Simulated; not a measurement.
**AlBH (doublet): trial inputs and their diagnosis at a displaced geometry (v1)**

3 inputs are run for AlBH (doublet) as typed; the log has to tell whether the result can be used and what must change.

Computed with an electronic-structure code, Gaussian basis. Level: the settings change from run to run.

21 further runs of the same task are left out: 4 for a known fault of the program, 6 that didn't finish, 11 set aside as unsound or not needed. Runs told in other sessions of the task aren't counted.

### 1 The system

The geometry is a PBE0/def2-TZVP stationary point (not a proven minimum) with its atoms shifted at random (size 0.040 Å).

3 atoms, charge 0, spin multiplicity 2.

Atoms are counted from 1 here; the program's logs count them from 0.

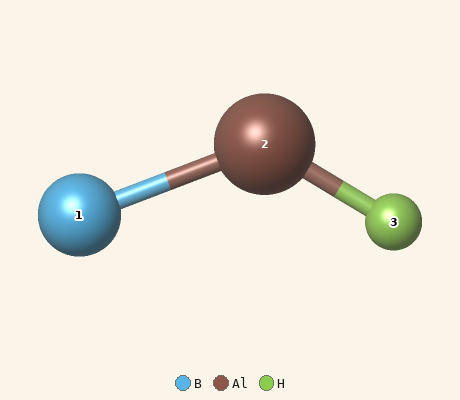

The structure; boron blue, aluminium brown, hydrogen green; atoms are numbered from 1 in the order of the file.

### 2 Try 1

Contents of in.yaml:

```yaml
crystal:
  periodic: [false, false, false]
  atoms:
    - {symbol: B, position_ang: [-0.000645, -0.128695, 1.525075]}
    - {symbol: Al, position_ang: [-0.001478, 0.090767, -0.549327]}
    - {symbol: H, position_ang: [0.046486, -1.049393, -1.652760]}
basis:
  gaussian: {orbitals: cc-pVDZ}
magnetization: {spin_polarized: false, initial_magnetization: 1}
correlation: {method: sc_nevpt2, electrons: outside_noble_gas, active_space: {window: {electrons: 3, orbitals: 2}}}
scf: {lower_state_search: off}
output: {forces: true}
```

On the command line:

```console
$ dft run in.yaml --threads 1 --pin off --events-out ev --progress --plain --max-ram 2393MiB
```

Standard output:

```text
Functional definition: HF
  name "HF"
  cite "Fock, Z. Phys. 61, 126 (1930) doi:10.1007/BF01340294"
  parent pbe
  exchange = exact_x
  correlation = 0
these checks for a lower state are left out or cut short: stability, starts, cluster_reference, orbital_swaps, neighbouring_geometries, increment
357 factors; integrals over basis functions are off by at most 1.1e-3 eV
mean field evaluation 1: about -7264.1946 eV, gradient 7.8e0 eV
mean field evaluation 2: about -7264.2165 eV, gradient 7.9e0 eV
mean field evaluation 4: about -7264.8786 eV, gradient 1.3e0 eV
mean field evaluation 8: about -7264.9092 eV, gradient 1.7e-1 eV
mean field evaluation 16: about -7264.9112 eV, gradient 1.7e-6 eV
mean field -7264.91115486 eV, -266.9805606075 hartree, gradient 1.7e-6 eV, S^2 0.750000; 0 other end points of the search recorded, 0 dependent functions left out
reference -7264.91115486 eV, -266.9805606075 hartree; 10, 9 occupied and 27, 28 virtual orbitals, 357 factors
state -7265.09338538 eV, -266.9872574557 hartree
state -7265.09338538 eV, -266.9872574557 hartree; corrected -7268.06241624 eV, -267.0963673272 hartree
WARN: 1 active orbitals are nearly empty or full. The corrections depend on them more than the energy does, and are more stable in an active space without them
the calculation of the forces begins
Error: an active orbital is full or empty, and SC-NEVPT2 has no forces then: leave it out of the active space
```

Run time: 0.48 s. Hardware: 1 thread of Arm Neoverse V1, shared host.

**Diagnosis.** The run stopped with an error. It says: «an active orbital is full or empty, and SC-NEVPT2 has no forces then: leave it out of the active space». Cure: drop the forces, or choose an active space whose orbitals are all partly filled.

### 3 Try 2

Contents of in.yaml:

```yaml
crystal:
  periodic: [false, false, false]
  atoms:
    - {symbol: B, position_ang: [-0.000645, -0.128695, 1.525075]}
    - {symbol: Al, position_ang: [-0.001478, 0.090767, -0.549327]}
    - {symbol: H, position_ang: [0.046486, -1.049393, -1.652760]}
basis:
  gaussian: {orbitals: def2-SVP, fitting: {mean_field: def2-universal-jkfit}}
magnetization: {spin_polarized: false, initial_magnetization: 1}
correlation: {method: sc_nevpt2, electrons: outside_noble_gas, active_space: {window: {electrons: 3, orbitals: 3}, states: [{multiplicity: 2, weights: [1, 1]}], root: 2}}
scf: {lower_state_search: off}
```

The command is unchanged.

Standard output:

```text
Error: the active space averages no state 2, counted from zero
```

Wall time 0.03 s (1 thread of Arm Neoverse V1, shared host).

**Diagnosis.** The run was refused. The root asked for lies beyond the states averaged. Cure: average more states or name a lower root.

### 4 Try 3

Contents of in.yaml:

```yaml
crystal:
  periodic: [false, false, false]
  atoms:
    - {symbol: B, position_ang: [-0.000645, -0.128695, 1.525075]}
    - {symbol: Al, position_ang: [-0.001478, 0.090767, -0.549327]}
    - {symbol: H, position_ang: [0.046486, -1.049393, -1.652760]}
basis:
  gaussian: {orbitals: 6-31G}
magnetization: {spin_polarized: false, initial_magnetization: 1}
correlation: {method: ccsd_t, frozen_orbitals: {B: 9}}
accuracy: high
```

Same command.

Standard output:

```text
Functional definition: HF
  name "HF"
  cite "Fock, Z. Phys. 61, 126 (1930) doi:10.1007/BF01340294"
  parent pbe
  exchange = exact_x
  correlation = 0
Error: "frozen_orbitals" has no count for Al
```

It took 0.03 s on 1 thread of Arm Neoverse V1, shared host.

What is wrong: The run was refused. The frozen-orbital counts are incomplete or too large. Fix: leave frozen_orbitals out, or give each element a count that its core has.

### 5 Summary

```tsv
try	level	ended	cause	time
1	NEVPT2(3,2)/cc-pVDZ	stopped by an error	an active orbital is full or empty, and SC-NEVPT2 has no forces then: leave it out of the active space	0.48 s
2	NEVPT2(3,3)/def2-SVP	refused	the root asked for lies beyond the states averaged	0.03 s
3	CCSD(T) on ROHF/6-31G	refused	the frozen-orbital counts are incomplete or too large	0.03 s
```

1 stopped by an error, 2 refused.
